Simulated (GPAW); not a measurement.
Two runs on MgS (F-43m).

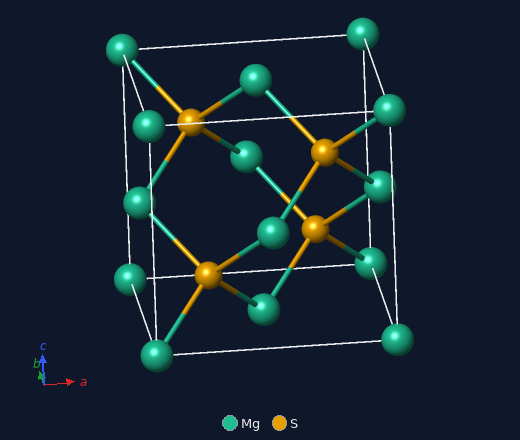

The structure (magnesium teal, sulfur orange). Bonds to atoms that aren't drawn are left out. Some periodic images of atoms are drawn too.

Symmetry: F-43m, No. 216, cubic system. Conventional cell: a = 5.666 Å, b = 5.666 Å, c = 5.666 Å, α = 90.00°, β = 90.00°, γ = 90.00°. Nearest to Mg lie 4 S at 2.45 Å. Nearest to S lie 4 Mg at 2.45 Å. Farther neighbours and most contacts between anions are not listed.

```xyz
2
Lattice="0.0000 2.8331 2.8331 2.8331 0.0000 2.8331 2.8331 2.8331 0.0000" Properties=species:S:1:pos:R:3 pbc="T T T"
Mg    0.0000    0.0000    0.0000
S     4.2497    4.2497    4.2497
```

The cell and positions are those that the Materials Project relaxed with its own functionals (PBE, PBE+U or r2SCAN), kept fixed. This is not the form that MgS usually takes at ambient conditions.

The first (GPAW, G0W0 on LDA, PAW, 4×4×4 mesh, 189 bands, screening to 150 eV, Godby-Needs plasmon pole) moved the gap on the mesh from 3.18 eV to 4.92 eV.

Question: What gap does the second give (GPAW, one-shot PBE0 on LDA, PAW, 4×4×4 mesh, static)?

5.19 eV, that is +0.27 eV from the first. A hybrid holds a fixed share of exchange, and no screening is computed.

The 4×4×4 mesh is coarse for this cell, which bears on the long-range parts of exchange and screening.

Wall times in the study that this comes from, which may hold more runs than are used here (GPAW, MgS, 2 atoms, cutoff 450 eV), all on 4 MPI ranks of Arm Neoverse V2, shared host:

| run | level | k-mesh | bands | screening cutoff | frequencies | wall time |
| --- | --- | --- | --- | --- | --- | --- |
| SCF | LDA | 8×8×8 | – | – | – | 3.4 s |
| states at fixed density | LDA | 4×4×4 | 418 | – | – | 4.8 s |
| G0W0 | LDA | 4×4×4 | 189 | 150 eV | plasmon pole | 23 s |
| hybrid levels | PBE0 on LDA | 4×4×4 | – | – | – | 2.3 s |

Each time is that of one step. Some steps read the files of earlier runs, which need not all be listed here.

[Paths, hosts, dates, memory and timing lines, banners, echoed tables and standing remarks are left out of the program output.]

[Logs are printed without paths, hosts, clocks, repeated set-up lines and the standing remarks that a program may print on its own settings, such as how far it seeks lower states.]

[Runs of the session that timed out or met a known fault of the program may be left out.]

[Hosts, paths, dates, database ids (printed as entryN), source tags and the programs' standing remarks are cut or masked in the printed files.]
